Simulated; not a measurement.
# Cs2PdCl4 (P4/mmm): one cell, many starting occupations, part 2 of 4

DFT+U has many self-consistent solutions. How far apart do the states of Cs2PdCl4 (P4/mmm) lie when only the starting occupations change? Cell and atoms stay fixed.

DFT PBE+U (U_eff = 4 eV on Pd d), plane waves, PAW. Earlier steps stand in the parts before.

## 4. Random orbitals: single harmonics, first filling

The input, input.yaml:

```yaml
crystal:
  lattice:
    - [7.41579957, 0.0, 0.0]
    - [0.0, 7.41579957, 0.0]
    - [0.0, 0.0, 4.67919973]
  atoms:
    - { symbol: Cs, position: [0.0, 0.5, 0.5] }
    - { symbol: Cs, position: [0.5, 0.0, 0.5] }
    - { symbol: Pd, position: [0.0, 0.0, 0.0], spin: 2.0 }
    - { symbol: Cl, position: [0.221, 0.221, 0.0] }
    - { symbol: Cl, position: [0.779, 0.221, 0.0] }
    - { symbol: Cl, position: [0.779, 0.779, 0.0] }
    - { symbol: Cl, position: [0.221, 0.779, 0.0] }
basis:
  ecutwfc: 420
  ecutrho_ratio: 4
kpoints:
  mp_grid: { grid: [3, 3, 4] }
hamiltonian:
  xc: pbe
  hubbard:
    sites:
      - { site: 2, l: d, u_eff: 4.0, starting_ns: [{ spin: up, occupation_matrix: s2up }, { spin: down, occupation_matrix: s2down }] }
    occupation_matrices:
      s2up:
        matrix:
          - [0.97, 0.0, 0.0, 0.0, 0.0]
          - [0.0, 0.97, 0.0, 0.0, 0.0]
          - [0.0, 0.0, 0.97, 0.0, 0.0]
          - [0.0, 0.0, 0.0, 0.97, 0.0]
          - [0.0, 0.0, 0.0, 0.0, 0.97]
      s2down:
        matrix:
          - [0.97, 0.0, 0.0, 0.0, 0.0]
          - [0.0, 0.02, 0.0, 0.0, 0.0]
          - [0.0, 0.0, 0.97, 0.0, 0.0]
          - [0.0, 0.0, 0.0, 0.02, 0.0]
          - [0.0, 0.0, 0.0, 0.0, 0.97]
    ns_hold: { iters: 12 }
scf:
  occupations: { method: gaussian, width: 0.05 }
  lower_state_search: "off"
  max_iter: 150
output:
  forces: true
  stress: true
  eigenvalues: true
  populations: true
  hubbard: { sites: [{ site: 2, l: d }] }
  write_density: true
  write_potential: true
  elf: true
  volumetric_format: npy
magnetization:
  spin_polarized: true
```

The typed matrices put 0.97 on the chosen orbitals and 0.02 on the others, and are held for 12 cycles.

Command:

```bash
> dft run input.yaml --threads 4 --pin off --max-ram 6144MiB --backend cpu --events-out ev --progress --plain --runs-dir out
```

Standard output:

```text
Warning: crystal.symmetry: narrowed to the stabiliser of the occupation matrices — unitary ops 16 → 8; lowered by the specified shell (site 2, l: d); largest admitted image defect 4.4e-16, smallest excluded 9.5e-1 — at a splitting's scale: the group the occupation matrices' own texture admits
Warning: RAYON_NUM_THREADS=4 ignored (pool sized by the plan → 4); use --threads N
Cs: projections on atomic orbitals take those of the free atom [Kr 4d10] 5s2 5p6 6s1, of charge +0.00 (hamiltonian.pseudopotentials.projection_atoms); the dataset's partial waves leave at most 8.5e-6 of an orbital's norm unspanned inside its sphere
Pd: projections on atomic orbitals take those of the free atom [Ar 3d10] 4s2 4p6 4d10, of charge +0.00 (hamiltonian.pseudopotentials.projection_atoms); the dataset's partial waves leave at most 1.0e-5 of an orbital's norm unspanned inside its sphere
Cl: projections on atomic orbitals take those of the free atom [Ne] 3s2 3p5, of charge +0.00 (hamiltonian.pseudopotentials.projection_atoms); the dataset's partial waves leave at most 2.1e-7 of an orbital's norm unspanned inside its sphere
Engine: dft, x86_64-unknown-linux-gnu
Pseudopotentials: kind: paw
Pseudopotential: Cs, paw, valence charge 9, recommended cutoff 420 eV (normal), Cs.paw
Pseudopotential: Pd, paw, valence charge 18, recommended cutoff 420 eV (normal), Pd.paw
Pseudopotential: Cl, paw, valence charge 7, recommended cutoff 420 eV (normal), Cl.paw
Functional definition: PBE
  parameter kappa = 0.804
  parameter beta = 0.06672455060314922
  exchange = pbe_x(kappa = kappa, mu = beta*pi^2/3)
  correlation = pbe_c(beta = beta)
Crystal: 7 atoms, lattice volume = 257.328 Å³
Basis set: ecut = 420 eV, 5047 PW (Γ), exchange–correlation on 100×100×64 points (8 copies of the dense FFT grid, shifted against one another)
Bands: 40, of which v1, the nominal top of the filled ones, is band 32 counted from 1 (31 counted from 0)
Symmetry: 8 space group operations
k-points: 12 of 36
Non-local potential: Cs, projectors of the file, l = 0: 3, l = 1: 2, l = 2: 2, l = 3: 2
Non-local potential: Pd, projectors of the file, l = 0: 2, l = 1: 2, l = 2: 2, l = 3: 1
Non-local potential: Cl, projectors of the file, l = 0: 2, l = 1: 2, l = 2: 2
PAW form: soft (Blöchl's): semilocal exchange-correlation on the pseudo side does not see the compensation charge
PAW one-centre angular grid: Cs, 194 points (default); XC on 64 Gauss nodes
PAW one-centre angular grid: Pd, 590 points (default); XC on 64 Gauss nodes
PAW one-centre angular grid: Cl, 110 points (default); XC on 64 Gauss nodes
Initial density: superposition of atomic densities (chi_scale 0.1, normalization cell, long waves kept (reshape's long-wave potential 0.02 eV rms))
Starting moments: Σ|m| = 2 μB on 1 of 7 sites
Initial wavefunctions: pseudopotential atomic-orbital guess
Functional: x = pbe(κ = 0.804, μ = 0.2195149727645171), c = pbe(β = 0.06672455060314922)
SCF iter   1: F=—  HF=-22644.337186 eV  |F-HF|=—  |Δ(HF+E_count)|=         —  Δρ=4.71e-2 (↑3.71e-2 ↓4.71e-2)  dr2=3.94e1  dr2_m=5.66e-1  M=2.583 μB ∫|m|=2.661 μB  β_m=1.00  ethr=3.10e-3  ⟨swp⟩=10.6  Hψ=4964  notcnv=0
preconditioner: auto → Resta (q_TF=auto, 2.164 Å⁻¹)  ε∞=3.7  [insulator: Δε(μ)=0.141 eV  Ē_g=10.140 eV  σ=0.050 eV  W_gap=0.63  n_scr=46 (ndim 8)  ℏωp=16.7 eV  f_vac=0.116  D(μ)=1.70/eV (n_scr^D=4)  ε∞_Penn≈3.7]
spin=Collinear: Resta preconditioning applied to the charge; magnetization (m = ρ↑ − ρ↓) channel mixes plain (no charge-response kernel on spin).
SCF iter   2: F=—  HF=-22638.257235 eV  |F-HF|=—  |Δ(HF+E_count)|=    6.08e0  Δρ=1.80e-2 (↑1.80e-2 ↓1.59e-2)  dr2=3.53e0  dr2_m=2.35e-1  M=2.000 μB ∫|m|=2.035 μB  β_m=0.30  ethr=3.10e-3  ⟨swp⟩=3.9  Hψ=2505  notcnv=0  defer=69
preconditioner: auto → Kerker (q_TF=auto, 2.164 Å⁻¹)  [metal: Δε(μ)=0.007 eV  Ē_g=10.534 eV  σ=0.050 eV  W_gap=0.07  n_scr=46 (ndim 8)  ℏωp=16.7 eV  f_vac=0.112  D(μ)=11.15/eV (n_scr^D=88)]
spin=Collinear: Kerker preconditioning applied to the charge; magnetization (m = ρ↑ − ρ↓) channel mixes plain (no charge-response kernel on spin).
SCF iter   3: F=—  HF=-22637.674471 eV  |F-HF|=—  |Δ(HF+E_count)|=   5.83e-1  Δρ=2.16e-2 (↑1.29e-2 ↓2.16e-2)  dr2=1.94e0  dr2_m=4.75e-1  M=1.802 μB ∫|m|=1.837 μB  β_m=0.30  ethr=3.10e-3  ⟨swp⟩=3.1  Hψ=1335  notcnv=0  defer=61
SCF iter   4: F=—  HF=-22637.365098 eV  |F-HF|=—  |Δ(HF+E_count)|=   3.09e-1  Δρ=1.34e-2 (↑1.08e-2 ↓1.34e-2)  dr2=1.74e0  dr2_m=9.43e-2  M=2.000 μB ∫|m|=2.031 μB  β_m=1.00  ethr=3.03e-3  ⟨swp⟩=2.9  Hψ=1459  notcnv=0  defer=65
SCF iter   5: F=—  HF=-22637.080628 eV  |F-HF|=—  |Δ(HF+E_count)|=   2.84e-1  Δρ=1.62e-2 (↑8.29e-3 ↓1.62e-2)  dr2=5.19e-1  dr2_m=1.63e-1  M=1.945 μB ∫|m|=1.994 μB  β_m=0.30  ethr=2.72e-3  ⟨swp⟩=4.0  Hψ=1400  notcnv=0  defer=59
SCF iter   6: F=—  HF=-22637.057610 eV  |F-HF|=—  |Δ(HF+E_count)|=   2.30e-2  Δρ=1.01e-2 (↑6.52e-3 ↓1.01e-2)  dr2=2.93e-1  dr2_m=8.20e-2  M=1.915 μB ∫|m|=1.964 μB  β_m=0.30  ethr=8.12e-4  ⟨swp⟩=1.6  Hψ=984  notcnv=0  defer=58
Mixer restart at iter 6: flushing history
spin-set hold released at iteration 6 (site moments contracting): the magnetisation degrees of freedom join the quasi-Newton model from the next iteration; the mixer history was flushed
SCF iter   7: F=—  HF=-22637.058367 eV  |F-HF|=—  |Δ(HF+E_count)|=   7.57e-4  Δρ=7.40e-3 (↑4.65e-3 ↓7.40e-3)  dr2=1.89e-1  dr2_m=5.74e-2  M=1.784 μB ∫|m|=1.834 μB  β_m=0.62  ethr=4.58e-4  ⟨swp⟩=1.8  Hψ=1027  notcnv=0  defer=60
SCF iter   8: F=—  HF=-22637.064465 eV  |F-HF|=—  |Δ(HF+E_count)|=   6.10e-3  Δρ=2.86e-3 (↑2.09e-3 ↓2.86e-3)  dr2=8.65e-2  dr2_m=7.05e-3  M=1.695 μB ∫|m|=1.736 μB  β_m=0.76  ethr=2.95e-4  ⟨swp⟩=3.0  Hψ=1312  notcnv=0  defer=66
SCF iter   9: F=—  HF=-22637.064841 eV  |F-HF|=—  |Δ(HF+E_count)|=   3.77e-4  Δρ=6.33e-3 (↑3.19e-3 ↓6.33e-3)  dr2=1.42e-1  dr2_m=3.70e-2  M=1.345 μB ∫|m|=1.392 μB  β_m=0.28  ethr=1.35e-4  ⟨swp⟩=2.2  Hψ=1597  notcnv=0  defer=66
[... 11 lines left out ...]
SCF iter  20: F=—  HF=-22641.184510 eV  |F-HF|=—  |Δ(HF+E_count)|=   1.95e-2  Δρ=1.28e-3 (↑1.28e-3 ↓9.49e-4)  dr2=9.17e-3  dr2_m=2.03e-3  M=0.000 μB ∫|m|=0.050 μB  β_m=0.93  ethr=2.96e-6  ⟨swp⟩=2.2  Hψ=1825  notcnv=0  defer=74
SCF iter  21: F=—  HF=-22641.185312 eV  |F-HF|=—  |Δ(HF+E_count)|=   8.03e-4  Δρ=1.17e-3 (↑5.29e-4 ↓1.17e-3)  dr2=7.77e-3  dr2_m=1.15e-3  M=0.000 μB ∫|m|=0.025 μB  β_m=0.97  ethr=2.96e-6  ⟨swp⟩=2.0  Hψ=1762  notcnv=0  defer=75
SCF iter  22: F=—  HF=-22641.184245 eV  |F-HF|=—  |Δ(HF+E_count)|=   1.07e-3  Δρ=1.09e-3 (↑6.62e-4 ↓1.09e-3)  dr2=1.84e-3  dr2_m=1.28e-3  M=0.000 μB ∫|m|=0.021 μB  β_m=0.98  ethr=2.96e-6  ⟨swp⟩=3.0  Hψ=1787  notcnv=0  defer=75
SCF iter  23: F=—  HF=-22641.185670 eV  |F-HF|=—  |Δ(HF+E_count)|=   1.43e-3  Δρ=3.65e-4 (↑2.25e-4 ↓3.65e-4)  dr2=3.18e-4  dr2_m=1.45e-4  M=0.000 μB ∫|m|=0.010 μB  β_m=0.99  ethr=2.88e-6  ⟨swp⟩=2.0  Hψ=1232  notcnv=0  defer=75
SCF iter  24: F=—  HF=-22641.185819 eV  |F-HF|=—  |Δ(HF+E_count)|=   1.49e-4  Δρ=6.92e-5 (↑6.92e-5 ↓5.23e-5)  dr2=2.67e-5  dr2_m=4.65e-6  M=0.000 μB ∫|m|=0.002 μB  β_m=1.00  ethr=4.97e-7  ⟨swp⟩=2.0  Hψ=1389  notcnv=0  defer=75
SCF iter  25: F=—  HF=-22641.185625 eV  |F-HF|=—  |Δ(HF+E_count)|=   1.94e-4  Δρ=1.02e-5 (↑8.97e-6 ↓1.02e-5)  dr2=3.44e-6  dr2_m=1.55e-8  M=0.000 μB ∫|m|=0.000 μB  β_m=1.00  ethr=4.18e-8  ⟨swp⟩=2.4  Hψ=1582  notcnv=0  defer=75
SCF iter  26: F=—  HF=-22641.185623 eV  |F-HF|=—  |Δ(HF+E_count)|=   2.16e-6  Δρ=5.34e-6 (↑5.34e-6 ↓4.69e-6)  dr2=8.13e-7  dr2_m=2.18e-8  M=0.000 μB ∫|m|=0.000 μB  β_m=1.00  ethr=5.37e-9  ⟨swp⟩=2.0  Hψ=1282  notcnv=0  defer=75
iter 27 did not close the SCF: its close was put off for a magnetic moment that had not settled (scf_convergence_deferred on its scf_iter line)
SCF iter  27: F=-22641.185623 eV  HF=-22641.185623 eV  |F-HF|=3.70e-8  |Δ(HF+E_count)|=   3.55e-7  Δρ=2.03e-6 (↑1.58e-6 ↓2.03e-6)  dr2=6.39e-8  dr2_m=3.27e-9  M=0.000 μB ∫|m|=0.000 μB  β_m=1.00  ethr=1.56e-10  ⟨swp⟩=18.3  Hψ=8723  notcnv=0
SCF iter  28: F=-22641.185623 eV  HF=-22641.185623 eV  |F-HF|=1.12e-9  |Δ(HF+E_count)|=   2.43e-8  Δρ=4.95e-7 (↑4.95e-7 ↓4.18e-7)  dr2=4.07e-9  dr2_m=2.51e-11  M=0.000 μB ∫|m|=0.000 μB  ethr=9.98e-11  ⟨swp⟩=6.3  Hψ=5962  notcnv=0
WARN: the starting moments were not kept: the SCF closed with an absolute magnetisation of 4.7e-6 μB, where they sum to 2 μB in size (1 site). That is at most 0.1 of that sum. Measured as dr2_m measures the in/out step, that magnetisation stands 5.0e-12 eV from none, at or under the dr2_threshold of 1.0e-7 eV: it is no larger than a step whose dr2_m would equal this threshold. The system may hold no moment; this SCF shows only that its start led to no more than that. To try another start: raise the starting moments (crystal.atoms[].spin, magnetization.per_species, magnetization.initial_magnetization, or on a non-collinear deck that types none of these the spinor_matrix: blocks that start its atoms; where the total moment is fixed, keep their sum and leave initial_magnetization as it is; typed ones take the place of any that the run laid by itself, positive ones on a crystal's lanthanoids without a Hubbard term where scf.initial_density.shell_occupations: [] is typed) or, if the notice of its spin-set hold's release reads "site moments contracting" or "site moments show no strong build", lengthen the hold (scf.mixing.spin_hold: { on: { confirm: 4 } }). Each may lead to a state that holds a moment. A second SCF, from the converged charge density, with the starting moments and any scf.initial_density.shell_occupations laid on it anew, would have followed, and was not run: the deck does not ask for one (magnetization.retry_lost_moments is false, the default). To let it run, set magnetization.retry_lost_moments: true and run the deck again, where that key's refused combinations let it; where memory then withholds it, that run's warning says so.
SCF 1 converged in 28 iterations: F = -22641.185623 eV  dr2 = 4.07e-9
WARN: The input density's exchange-correlation potential varies sharply where the density is thin. Do not read a vacuum level from v_tot or v_xc, or from such a field of the output density. On a cell that repeats whose density bears no net charge and no dipole along the vacuum's axis use v_es (v_loc + v_h of the components); under efield.dipole_correction with no amplitude use v_es + v_field, which holds any external_charges[].barrier, or the levels of the report's work_function block, which leave it out; under a non-zero efield.amplitude the vacuum is tilted and has no level; on a cell that repeats and bears such a dipole with no correction it is tilted too, and efield.dipole_correction with no amplitude gives each side of its ramp a level where efield: is served; in a cell that repeats whose density bears a net charge (total_charge, or a fill off its count) it is curved and has none; of a slab under crystal.periodic whose density bears no net charge use v_es, which has a level on each side, short of where the two are joined; of another it falls or rises all the way out and has none; of a slab beside external_charges read slab_vacuum_level instead, which it has where they leave it neutral. The grid or the basis barely resolves most such structure, and the values can differ between equally converged runs; as a rule a tighter scf.convergence.dr2_threshold does not remove it. Where the density itself ripples (under the LDA too) a higher basis.ecutwfc lessens it. The files hold the spikes' plane waves up to the density's cutoff. Files: v_tot and the like, and their columns of v_z.tsv (output.write_potential); v_xc and the like, and their columns of v_comp_z.tsv (output.write_potential_components); where files of the output density stand in their place, no point of their own thin density is over the threshold below, and this is of outcome.potential() and, of a run that writes arrays (npy), the arrays of these names. Measured: with its Gaussian average of σ = 0.25 Å subtracted twice, the exchange-correlation potential is over 0.1 eV at 417 of the grid points where the equally averaged density (valence and model cores) is under 1e-3 e/Å³, and 1.33 eV at the most among them, at an averaged density of 3.8e-4 e/Å³. See output.write_potential in the manual, Limitations
SCF converged after 28 iterations
Magnetization: 0.0000 μB (32.0000 up, 32.0000 down)
Absolute magnetization: 0.0000 μB (∫|ρ↑−ρ↓|, with the PAW one-centre terms)
Spin contamination: 0.0000 ħ² per cell (⟨S²⟩ above its minimum at these occupations)
Per-site moments (μB) at R_I (Å): [(-2.1896794635977647e-8, 1.4549318827884006), (-1.684143067369811e-8, 1.4549318827884006), (1.7522353272344988e-6, 0.9560689365271023), (-5.827563389141046e-11, 0.9560689365271025), (-5.827560437080281e-11, 0.9560689365271025), (-5.827553798107492e-11, 0.9560689365271023), (-5.827556589852252e-11, 0.9560689365271025)]
Free energy (F): -22641.185623 eV
Harris-Foulkes:  -22641.185623 eV  (|F-HF|=1.12e-9)
Internal energy: -22641.185623 eV  (E = F + TS)
E sigma→0 (E₀):  -22641.185623 eV
Fermi energy:    2.899857 eV
--- Per-component energies (eV) ---
  E_band       = -649.008269
  E_kinetic    = 1444.535735
  E_local      = -6581.165614  (includes V_loc(G=0)·N_el)
  E_nonlocal   = 392.123064
  E_hartree    = 2711.736719
  E_xc         = -946.702373
  E_vxc        = -953.635770  (∫ρ·V_xc dr)
  E_hubbard    = 1.132344  (on-site DFT+U / exact-exchange correction)
  E_vhub       = -15.789614  (the Hubbard potential's part of the band-sum identity)
  E_paw        = -16521.091546  (= ΣΔE_a)
  E_vpaw       = -358.552461  (= ΣTr[D̂ρ^β])
  E_aug_tail   = 0.000563  (compensation charges beyond the density's cutoff)
  E_ewald      = -3141.754515
  E_smearing   = -0.000000  (= −TS)
  E_closure    = 0.000000  (closes the sum)
  Σ components = -22641.185623   (vs F -22641.185623, Δ=0.00e0)
--- Specified on-site occupations, and those of the state reported ---
  electrons in the specified blocks: 7.8000 specified, 9.0271 found
  site 2 (l=d) ↓: largest change of an orbital's occupation 0.9747; electrons 2.9500 specified, 4.5136 found; spectral distance 1.0992
  site 2 (l=d) ↑: largest change of an orbital's occupation 0.4205; electrons 4.8500 specified, 4.5136 found; spectral distance 0.4227
--- Forces (eV/Å), atoms counted from 1 ---
  atom   1  Cs     0.00000000     0.00000000     0.00000000
  atom   2  Cs     0.00000000     0.00000000     0.00000000
  atom   3  Pd     0.00000000     0.00000000     0.00000000
  atom   4  Cl     0.14787231     0.14786962     0.00000000
  atom   5  Cl    -0.14787231     0.14786962     0.00000000
  atom   6  Cl    -0.14787231    -0.14786962     0.00000000
  atom   7  Cl     0.14787231    -0.14786962     0.00000000
  max |Σ_I F_I| component: 2.78e-17 eV/Å
--- Stress (GPa, compression-positive) ---
        1.315178       0.000000       0.000000
        0.000000       1.315180       0.000000
        0.000000       0.000000       0.716903
  P = ⅓ Tr σ = 1.1158 GPa (11.158 kbar)
--- Band table (eV; the first three rows and the last of 24) ---
  k-point 0 ↑: bands = ["-80.6921", "-46.7502", "-46.7502", "-45.7907", "-17.3184", "-17.3024", "-11.7672", "-11.3525", "-11.3525", "-11.2726", "-4.2442", "-4.2442", "-4.1259", "-4.1259", "-4.0997", "-3.9933", "-2.2473", "-2.0483", "-1.7271", "-1.1624", "-1.1624", "-0.1993", "-0.1993", "0.3902", "0.6196", "0.9651", "0.9843", "1.2285", "1.2285", "1.4868", "1.4868", "1.5540", "4.5589", "6.3836", "7.7563", "8.5412", "8.6028", "9.3700", "9.8420", "9.8918"]
  k-point 1 ↑: bands = ["-80.6922", "-46.7502", "-46.7502", "-45.7907", "-17.3051", "-17.2925", "-11.7914", "-11.3350", "-11.3350", "-11.2642", "-4.3153", "-4.2413", "-4.2413", "-4.1811", "-4.1811", "-4.1408", "-2.0512", "-2.0261", "-1.7214", "-1.1271", "-1.1271", "-0.2845", "-0.2845", "0.2134", "0.6449", "0.7768", "1.1309", "1.1309", "1.2286", "1.5438", "1.5438", "1.5778", "4.5664", "7.0038", "7.5320", "8.7198", "9.3171", "9.5627", "9.5627", "9.8187"]
  k-point 2 ↑: bands = ["-80.6922", "-46.7502", "-46.7502", "-45.7908", "-17.2917", "-17.2824", "-11.8173", "-11.3172", "-11.3172", "-11.2558", "-4.5741", "-4.3438", "-4.3438", "-4.1768", "-4.1236", "-4.1236", "-1.9996", "-1.9160", "-1.7154", "-1.0934", "-1.0934", "-0.3823", "-0.3823", "-0.0722", "0.6034", "0.8291", "1.0512", "1.0512", "1.4731", "1.5981", "1.5981", "1.6020", "4.5739", "6.8217", "8.2350", "8.5881", "9.1173", "9.1173", "10.0092", "10.1732"]
  k-point 11 ↓: bands = ["-80.6922", "-46.7502", "-46.7502", "-45.7908", "-17.2891", "-17.2869", "-11.7621", "-11.3368", "-11.3318", "-11.2893", "-4.3813", "-4.3442", "-4.2818", "-4.2773", "-4.1698", "-4.1091", "-2.1185", "-1.8939", "-1.8501", "-1.2607", "-1.2462", "-0.1723", "-0.1608", "0.3721", "0.8275", "0.8758", "1.0440", "1.0909", "1.2634", "1.3584", "1.3777", "1.4038", "4.2143", "7.5188", "8.5850", "9.3270", "9.3992", "9.6236", "9.9534", "9.9663"]
Occupation matrices written to <dir>
--- Löwdin populations: 7 sites ---
  site symbol       q [e]    m [muB]
     0     Cs      8.2143    -0.0000
     1     Cs      8.2143    -0.0000
     2     Pd     17.0165     0.0000
     3     Cl      7.5526    -0.0000
     4     Cl      7.5526    -0.0000
     5     Cl      7.5526    -0.0000
     6     Cl      7.5526    -0.0000
  spilling = 0.005381 (of n_electrons = 64.000000)
--- Occupation matrices: 1 shell (run DFT+U table (all-electron-ortho-atomic); ε = 8.30e-4) ---
  Pd2 d_4D: site group D4h (4/mmm)
  Pd2 d_4D up     Tr n = 4.5136  λ = 0.550 0.982 0.992 0.995 0.995  [xy 1.00 B2g(1.00) | z2 1.00 A1g(1.00) | x2-y2 1.00 B1g(1.00) | 2× xz 0.50 Eg(1.00)]
  Pd2 d_4D dn     Tr n = 4.5136  λ = 0.550 0.982 0.992 0.995 0.995  [xy 1.00 B2g(1.00) | z2 1.00 A1g(1.00) | x2-y2 1.00 B1g(1.00) | 2× xz 0.50 Eg(1.00)]
  specified occupation → Pd2 d_4D up: matrix, ‖Δ‖_F = 0.4227, Tr Δ = +0.3364, displaced = 0.2522, d_λ = 0.4227; orbital distance = 0.0000
  specified occupation → Pd2 d_4D dn: matrix, ‖Δ‖_F = 1.4398, Tr Δ = -1.5636, displaced = 1.2022, d_λ = 1.0992; orbital distance = 2.0000
  Tr n, λ and their labels are of the run-group-symmetrised matrices; stabiliser: 32 of 32 elements of G0×{1,Θ} (closed), max defect 2.0e-6 at τ = 1.8e-4
```

Run time: 15 s. Hardware: 4 threads of Intel Xeon Platinum 8259CL at 2.50GHz (Skylake/Cascade Lake), shared host; peak memory 0.82 GiB.

Result: a gap on the mesh of 2.60 eV, pressure 1.1 GPa, no moment over 0.05 μB in any sphere, largest force component 0.15 eV/Å, 8 symmetry operations imposed. The program reports that the typed filling wasn't kept.

The shells' filling, with natural orbitals sorted by occupation:

| shell | channel | electrons | over 0.8 | 0.2 to 0.8 | under 0.2 |
| --- | --- | --- | --- | --- | --- |
| Pd 4d (atom 3) | up | 4.51 | 4 | 1 | 0 |
| Pd 4d (atom 3) | down | 4.51 | 4 | 1 | 0 |

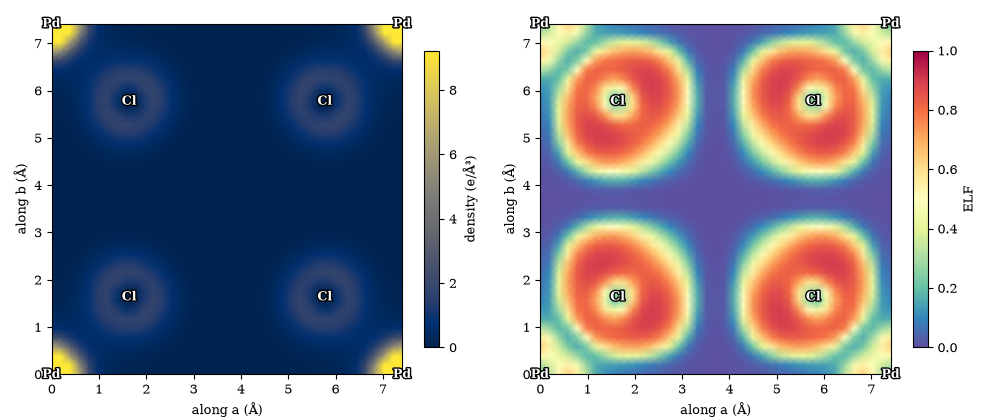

Density (left) and ELF (right) in a lattice plane of the grid's cell (edges 7.42 and 7.42 Å, at 0.000 of the third edge), which holds Pd and Cl. Only atoms in the plane are labelled; the density scale stops at 9.23 e/Å³. Both are smooth fields of the valence electrons: close to the nuclei they are not physical.

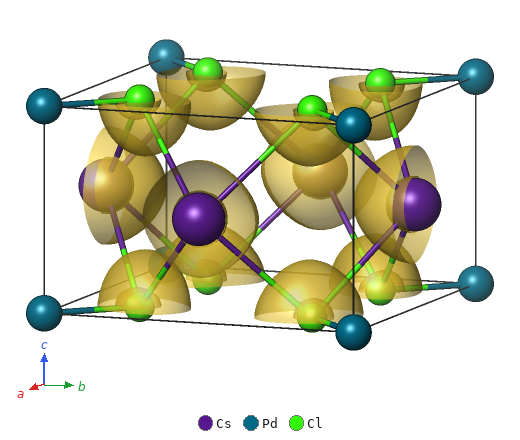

Surface of ELF = 0.76, drawn in one cell.

Maxima of ELF outside the ion cores: 0.90 beside Cl, off the lines to its neighbours, 0.8 Å from Cl; 0.82 in the shell around Cl, 0.8 Å from Cl.

(Part 2 of 4 ends here.)
